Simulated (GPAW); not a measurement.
# CuBiSeO (P4/nmm): changed settings of a GW run in GPAW

What do changed inputs do to GW on CuBiSeO (P4/nmm)?

Method: LDA and many-body steps on it, plane waves, in GPAW 26.7.0.

**1. Set-up**

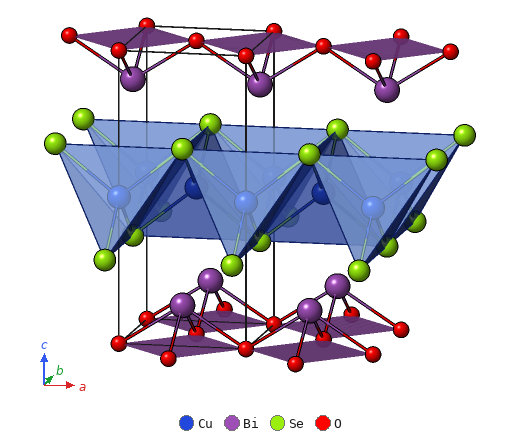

The starting structure, seen slightly off an axis (copper blue, bismuth purple, selenium green, oxygen red). 2×1×1 cells are drawn. Some periodic images of atoms are drawn too.

Structure file:

```cif
data_structure
_symmetry_space_group_name_H-M 'P 1'
_symmetry_Int_Tables_number 1
_cell_length_a 3.9497
_cell_length_b 3.9497
_cell_length_c 9.0675
_cell_angle_alpha 90.000
_cell_angle_beta 90.000
_cell_angle_gamma 90.000
_cell_volume 141.46
loop_
_atom_site_label
_atom_site_type_symbol
_atom_site_fract_x
_atom_site_fract_y
_atom_site_fract_z
_atom_site_occupancy
Cu1 Cu 0.00000 0.00000 0.50000 1
Cu2 Cu 0.50000 0.50000 0.50000 1
Bi3 Bi 0.00000 0.50000 0.86018 1
Bi4 Bi 0.50000 0.00000 0.13982 1
Se5 Se 0.50000 0.00000 0.67282 1
Se6 Se 0.00000 0.50000 0.32718 1
O7 O 0.50000 0.50000 0.00000 1
O8 O 0.00000 0.00000 0.00000 1
```

The cell and positions are those that the Materials Project relaxed with its own functionals (PBE, PBE+U or r2SCAN), kept fixed. Spin-orbit coupling is left out unless a step names it.

**2. Base**

This step: GPAW 26.7.0; G0W0 on LDA, plane waves, PAW.

Now the one-shot GW correction: screening in the RPA, then the self-energy of the levels asked for.

Input file run.py:

```python
import json
import numpy as np
from gpaw.mpi import world
from gpaw.response.g0w0 import G0W0

gw = G0W0('full.gpw',
    filename='gw',
    kpts=[0, 1, 3],
    bands=(36, 40),
    ecut=60,
    nbands=149,
    integrate_gamma='WS',
    ppa=True)
gw.calculate()
res = {mode: {k: v for k, v in r.items() if k != 'sigma_eskwn'}
       for mode, r in gw.all_results.items()}

if world.rank == 0:
    with open('result.json', 'w') as f:
        json.dump(res, f, default=lambda x: x.tolist())
```

On the command line:

```bash
$ mpirun -n 4 gpaw python run.py
```

Numbers of over 12 decimals in the logs are rounded to 6 here.

Output:

```text
Using integrator: PointIntegrator
FrequencyGridDescriptor(from 0.000+0.000j to 0.000+27.211j eV, 2 points)
Nonperiodic BCs:  [False False False]
Using integrator: PointIntegrator
FrequencyGridDescriptor(from 0.000+0.000j to 0.000+27.211j eV, 2 points)
Nonperiodic BCs:  [False False False]
  ___  _ _ _
 |   || | | |
 | | || | | |
 |__ ||_____|
 |___|

BZ k-points: Symmetries present (total): 8

  [... matrices ...]
32 k-points: 4 x 4 x 2 Monkhorst-Pack grid + [1/8,1/8,1/4]
12 k-points in the irreducible part of the Brillouin zone
       k-points in crystal coordinates                weights
   0:     0.00000000    0.00000000    0.00000000          1/32
   1:     0.00000000    0.00000000    0.50000000          1/32
   2:     0.25000000    0.00000000    0.00000000          4/32
   3:     0.25000000    0.00000000    0.50000000          4/32
   4:     0.25000000    0.25000000    0.00000000          4/32
   5:     0.25000000    0.25000000    0.50000000          4/32
   6:     0.50000000    0.00000000    0.00000000          2/32
   7:     0.50000000    0.00000000    0.50000000          2/32
   8:     0.50000000    0.25000000    0.00000000          4/32
   9:     0.50000000    0.25000000    0.50000000          4/32
          ...
  11:     0.50000000    0.50000000    0.50000000          1/32

Distributing spins, k-points and bands (1 x 3 x 4) over 4 processes
Number of blocks: 1

Quasi particle states:
k-points (IBZ indices): [0, 1, 3]
Band range: (36, 40)
  [... matrices ...]
Computational parameters:
Plane wave cut-off: 60 eV
Number of bands: 149
Coulomb cutoff: None
Broadening: 0.1 eV

fxc modes: GW
Kernel: RPA
Using Godby-Needs plasmon-pole approximation:
  Fitting energy: i*E0, E0 = 1.000 Hartree
Summing all q:

Calculating screened Coulomb potential
No Coulomb truncation
FrequencyGridDescriptor(from 0.000+0.000j to 0.000+27.211j eV, 2 points)
Removing empty qpoint cache files...

Calculating chi0 body with:
    Ground state adapter containing:
    Number of spins: 1
    Number of kpoints: 32
    Number of irreducible kpoints: 12
    Number of completely occupied states: 38
    Number of partially occupied states: 38
    Occupied states memory: 18.03515625 M / cpu

    Linear response parametrization:
    q_c: [0.0, 0.0, 0.0]
    Number of frequency points: 2
    Planewave cutoff: 60.0
    Number of bands: 149
    Number of planewaves: 159
    Broadening (eta): 1e-06
    comm.size: 4
    kncomm.size: 4
    blockcomm.size: 1

    Memory estimate of potentially large arrays:
        chi0_wGG: 0.771515 M / cpu
Integrating chi0 body.

Symmetries of q_c:
    Direct symmetries (Uq -> q): 8
    Indirect symmetries (TUq -> q): 8
In total 16 allowed symmetries.

  [... matrices ...]
12 groups of equivalent kpoints. 62.5% reduction.

Integral kind: response function
Integrating chi0 head and wings.

Symmetries of q_c:
    Direct symmetries (Uq -> q): 8
    Indirect symmetries (TUq -> q): 8
In total 16 allowed symmetries.

  [... matrices ...]
12 groups of equivalent kpoints. 62.5% reduction.

Integral kind: response function wings

Calculating chi0 body with:
    Ground state adapter containing:
    Number of spins: 1
    Number of kpoints: 32
    Number of irreducible kpoints: 12
    Number of completely occupied states: 38
    Number of partially occupied states: 38
    Occupied states memory: 18.03515625 M / cpu

    Linear response parametrization:
[... the further q-points ...]

Results:
f:      Occupation numbers
eps:     KS-eigenvalues [eV]
vxc:     KS vxc [eV]
exx:     Exact exchange [eV]
sigma:   Self-energies [eV]
dsigma:  Self-energy derivatives
Z:       Renormalization factors
qp:      QP-energies [eV]

k-point 0 (0): (0.000, 0.000, 0.000)                GW
band       f     eps     vxc     exx   sigma  dsigma       Z      qp
                                                                   GW
  36   1.000   6.867 -25.246 -29.460   4.252  -0.328   0.753   6.895
  37   1.000   6.867 -25.246 -29.460   4.252  -0.328   0.753   6.895
  38   0.000   7.473 -15.596 -11.773  -2.873  -0.243   0.805   8.237
  39   0.000   8.106 -14.825 -10.802  -2.965  -0.245   0.803   8.957

k-point 1 (1): (0.000, 0.000, 0.500)                GW
band       f     eps     vxc     exx   sigma  dsigma       Z      qp
                                                                   GW
  36   1.000   7.202 -26.128 -30.462   4.371  -0.328   0.753   7.230
  37   1.000   7.202 -26.128 -30.462   4.371  -0.328   0.753   7.230
[...]
k-point 2 (3): (0.250, 0.000, 0.500)                GW
band       f     eps     vxc     exx   sigma  dsigma       Z      qp
                                                                   GW
[...]
37   1.000   7.243 -26.068 -30.397   4.366  -0.327   0.754   7.270
  38   0.000   8.769 -15.525 -11.275  -3.091  -0.257   0.796   9.691
  39   0.000   9.050 -17.641 -13.607  -2.861  -0.265   0.790   9.977
```

The job ended after 2.1 min (4 MPI ranks of Intel Xeon Platinum 8488C (Sapphire Rapids), shared host; peak memory 3.1 GiB).

Numbers from this step:

| Item | Value |
| --- | --- |
| G0W0 gap on the points computed | 0.9533 eV |
| least direct G0W0 gap on the computed points | 0.9930 eV |
| Z at the valence top | 0.7538 |
| Z at the conduction bottom | 0.7920 |
| starting gap on the mesh | 0.1333 eV |
| k of the valence top | 0.25, 0, 0.5 |
| k of the conduction bottom | 0, 0, 0.5 |

The gap on the mesh goes from 0.13 eV to 0.95 eV, a correction of +0.82 eV.

**3. Low response cutoff**

run.py: that of step 2 with these lines changed.

```diff
@@ -9,4 +9,4 @@
     bands=(36, 40),
-    ecut=60,
-    nbands=149,
+    ecut=20,
+    nbands=229,
     integrate_gamma='WS',
```

On the command line:

```bash
$ mpirun -n 4 gpaw python run.py
```

Output:

```text
Using integrator: PointIntegrator
FrequencyGridDescriptor(from 0.000+0.000j to 0.000+27.211j eV, 2 points)
Nonperiodic BCs:  [False False False]
Using integrator: PointIntegrator
FrequencyGridDescriptor(from 0.000+0.000j to 0.000+27.211j eV, 2 points)
Nonperiodic BCs:  [False False False]
  ___  _ _ _
 |   || | | |
 | | || | | |
 |__ ||_____|
 |___|

BZ k-points: Symmetries present (total): 8

  [... matrices ...]
32 k-points: 4 x 4 x 2 Monkhorst-Pack grid + [1/8,1/8,1/4]
12 k-points in the irreducible part of the Brillouin zone
       k-points in crystal coordinates                weights
   0:     0.00000000    0.00000000    0.00000000          1/32
   1:     0.00000000    0.00000000    0.50000000          1/32
   2:     0.25000000    0.00000000    0.00000000          4/32
[...]
9:     0.50000000    0.25000000    0.50000000          4/32
          ...
  11:     0.50000000    0.50000000    0.50000000          1/32

Distributing spins, k-points and bands (1 x 3 x 4) over 4 processes
Number of blocks: 1

Quasi particle states:
k-points (IBZ indices): [0, 1, 3]
Band range: (36, 40)
  [... matrices ...]
Computational parameters:
Plane wave cut-off: 20 eV
Number of bands: 229
Coulomb cutoff: None
Broadening: 0.1 eV

fxc modes: GW
Kernel: RPA
Using Godby-Needs plasmon-pole approximation:
  Fitting energy: i*E0, E0 = 1.000 Hartree
Summing all q:

Calculating screened Coulomb potential
No Coulomb truncation
FrequencyGridDescriptor(from 0.000+0.000j to 0.000+27.211j eV, 2 points)
Removing empty qpoint cache files...

Calculating chi0 body with:
    Ground state adapter containing:
    Number of spins: 1
    Number of kpoints: 32
    Number of irreducible kpoints: 12
    Number of completely occupied states: 38
    Number of partially occupied states: 38
[...]
chi0_wGG: 0.029327 M / cpu
Integrating chi0 body.

Symmetries of q_c:
    Direct symmetries (Uq -> q): 8
    Indirect symmetries (TUq -> q): 8
In total 16 allowed symmetries.

  [... matrices ...]
12 groups of equivalent kpoints. 62.5% reduction.

Integral kind: response function
Integrating chi0 head and wings.

Symmetries of q_c:
    Direct symmetries (Uq -> q): 8
    Indirect symmetries (TUq -> q): 8
In total 16 allowed symmetries.

  [... matrices ...]
12 groups of equivalent kpoints. 62.5% reduction.

Integral kind: response function wings

Calculating chi0 body with:
    Ground state adapter containing:
    Number of spins: 1
    Number of kpoints: 32
    Number of irreducible kpoints: 12
    Number of completely occupied states: 38
    Number of partially occupied states: 38
    Occupied states memory: 18.03515625 M / cpu

    Linear response parametrization:
[... the further q-points ...]

Results:
f:      Occupation numbers
eps:     KS-eigenvalues [eV]
vxc:     KS vxc [eV]
exx:     Exact exchange [eV]
sigma:   Self-energies [eV]
dsigma:  Self-energy derivatives
Z:       Renormalization factors
qp:      QP-energies [eV]

k-point 0 (0): (0.000, 0.000, 0.000)                GW
band       f     eps     vxc     exx   sigma  dsigma       Z      qp
                                                                   GW
  36   1.000   6.867 -25.246 -29.460   3.324  -0.274   0.785   6.168
  37   1.000   6.867 -25.246 -29.460   3.324  -0.274   0.785   6.168
  38   0.000   7.473 -15.596 -11.773  -2.996  -0.225   0.817   8.148
[...]
k-point 1 (1): (0.000, 0.000, 0.500)                GW
band       f     eps     vxc     exx   sigma  dsigma       Z      qp
                                                                   GW
[...]
k-point 2 (3): (0.250, 0.000, 0.500)                GW
band       f     eps     vxc     exx   sigma  dsigma       Z      qp
                                                                   GW
[...]
38   0.000   8.769 -15.525 -11.275  -3.214  -0.234   0.810   9.608
  39   0.000   9.050 -17.641 -13.607  -3.132  -0.238   0.808   9.780
```

Wall time 2.9 min (4 MPI ranks); peak memory 3.1 GiB.

Numbers from this step:

| Quantity | Value |
| --- | --- |
| G0W0 gap on the points computed | 1.356 eV |
| least direct G0W0 gap on the computed points | 1.414 eV |
| Z at the valence top | 0.7864 |
| Z at the conduction bottom | 0.8102 |
| starting gap on the mesh | 0.1333 eV |
| k of the valence top | 0.25, 0, 0.5 |
| k of the conduction bottom | 0, 0, 0.5 |

**4. More bands than the file holds**

run.py: that of step 3 with these lines changed.

```diff
@@ -9,4 +9,4 @@
     bands=(36, 40),
-    ecut=20,
-    nbands=229,
+    ecut=80,
+    nbands=2754,
     integrate_gamma='WS',
```

On the command line:

```bash
$ mpirun -n 4 gpaw python run.py
```

Output:

```text
Using integrator: PointIntegrator
FrequencyGridDescriptor(from 0.000+0.000j to 0.000+27.211j eV, 2 points)
Nonperiodic BCs:  [False False False]
Using integrator: PointIntegrator
FrequencyGridDescriptor(from 0.000+0.000j to 0.000+27.211j eV, 2 points)
Nonperiodic BCs:  [False False False]
  ___  _ _ _
 |   || | | |
 | | || | | |
 |__ ||_____|
 |___|

BZ k-points: Symmetries present (total): 8

  [... matrices ...]
32 k-points: 4 x 4 x 2 Monkhorst-Pack grid + [1/8,1/8,1/4]
12 k-points in the irreducible part of the Brillouin zone
       k-points in crystal coordinates                weights
   0:     0.00000000    0.00000000    0.00000000          1/32
   1:     0.00000000    0.00000000    0.50000000          1/32
   2:     0.25000000    0.00000000    0.00000000          4/32
[...]
9:     0.50000000    0.25000000    0.50000000          4/32
          ...
  11:     0.50000000    0.50000000    0.50000000          1/32

Distributing spins, k-points and bands (1 x 3 x 4) over 4 processes
Number of blocks: 1

Quasi particle states:
k-points (IBZ indices): [0, 1, 3]
Band range: (36, 40)
  [... matrices ...]
Computational parameters:
Plane wave cut-off: 80 eV
Number of bands: 2754
Coulomb cutoff: None
Broadening: 0.1 eV

fxc modes: GW
Kernel: RPA
Using Godby-Needs plasmon-pole approximation:
  Fitting energy: i*E0, E0 = 1.000 Hartree
Summing all q:

Calculating screened Coulomb potential
No Coulomb truncation
FrequencyGridDescriptor(from 0.000+0.000j to 0.000+27.211j eV, 2 points)
Removing empty qpoint cache files...

Calculating chi0 body with:
    Ground state adapter containing:
    Number of spins: 1
    Number of kpoints: 32
    Number of irreducible kpoints: 12
    Number of completely occupied states: 38
    Number of partially occupied states: 38
    Occupied states memory: 18.03515625 M / cpu

    Linear response parametrization:
    q_c: [0.0, 0.0, 0.0]
    Number of frequency points: 2
    Planewave cutoff: 80.0
    Number of bands: 2754
    Number of planewaves: 229
    Broadening (eta): 1e-06
    comm.size: 4
    kncomm.size: 4
    blockcomm.size: 1

    Memory estimate of potentially large arrays:
        chi0_wGG: 1.600372 M / cpu
Integrating chi0 body.

Symmetries of q_c:
    Direct symmetries (Uq -> q): 8
    Indirect symmetries (TUq -> q): 8
In total 16 allowed symmetries.

  [... matrices ...]
12 groups of equivalent kpoints. 62.5% reduction.

Integral kind: response function

--- the script ended with ---
AssertionError: Increase GS-nbands or decrease chi0-nbands!
```

The job ended after 14 s (4 MPI ranks; peak memory 1.6 GiB).

The run stopped with an error after 14 s.

The program's words: AssertionError: Increase GS-nbands or decrease chi0-nbands!

The fault put into this input: more bands than the file holds.

**5. The runs together**

Times are wall times on 4 MPI ranks of Intel Xeon Platinum 8488C (Sapphire Rapids), shared host, good to a factor of about two.

| run | mesh | bands | screening cutoff (eV) | DFT gap (eV) | gap on the mesh (eV) | direct (eV) | time |
| --- | --- | --- | --- | --- | --- | --- | --- |
| base | 4×4×2 | 149 | 60 | 0.133 | 0.953 | 0.993 | 2.1 min |
| low response cutoff | 4×4×2 | 229 | 20 | 0.133 | 1.356 | 1.414 | 2.9 min |

**6. Results**

```json
{
  "base": "0.953 eV",
  "low response cutoff": "1.356 eV",
  "known limits": "not at the basis limit; model gap, bands may invert with spin-orbit coupling; d shell near the gap, gap tends to lie low; no spin-orbit coupling; coarse k mesh"
}
```

In words: Low response cutoff: +0.403 eV against base (keys changed: ecut_chi and nbands; the shift is their joint effect). Bands and cutoff are finite, so the gap is not at the basis limit. The miss can reach some tenths of an eV and take either sign; the mesh is an error of its own. These stock PAW sets were not made for GW; the filled d or f shell of Se lies in the frozen core, which bears on start and correction. In the G0W0 runs levels were corrected at 3 k points alone, so a gap called «on the mesh» is the least over those, and an edge elsewhere would be missed. The 4×4×2 mesh is coarse for this cell, which bears on the long-range parts of exchange and screening. Where an edge is built on 6p states of lead, bismuth or thallium, scalar-relativistic gaps usually stand too wide, by a few tenths to over one eV. With atoms this heavy and so narrow a gap, spin-orbit coupling can invert the bands. These scalar-relativistic gaps are then model values, not to be set against experiment, and a spin-orbit change taken from DFT can't simply be added. A d shell, filled or nearly so, lies near the gap. One-shot GW converges very slowly in bands there, not always from below, and on a semilocal start the gap tends to come out low; starts rich in exact exchange can overshoot instead.

[Paths, hosts, dates, memory and timing lines, banners, echoed tables and standing remarks are left out of the program output.]

[Logs are printed without paths, hosts, clocks, repeated set-up lines and the standing remarks that a program may print on its own settings, such as how far it seeks lower states.]

[Runs of the session that timed out or met a known fault of the program may be left out.]

[Hosts, paths, dates, database ids (printed as entryN), source tags and the programs' standing remarks are cut or masked in the printed files.]
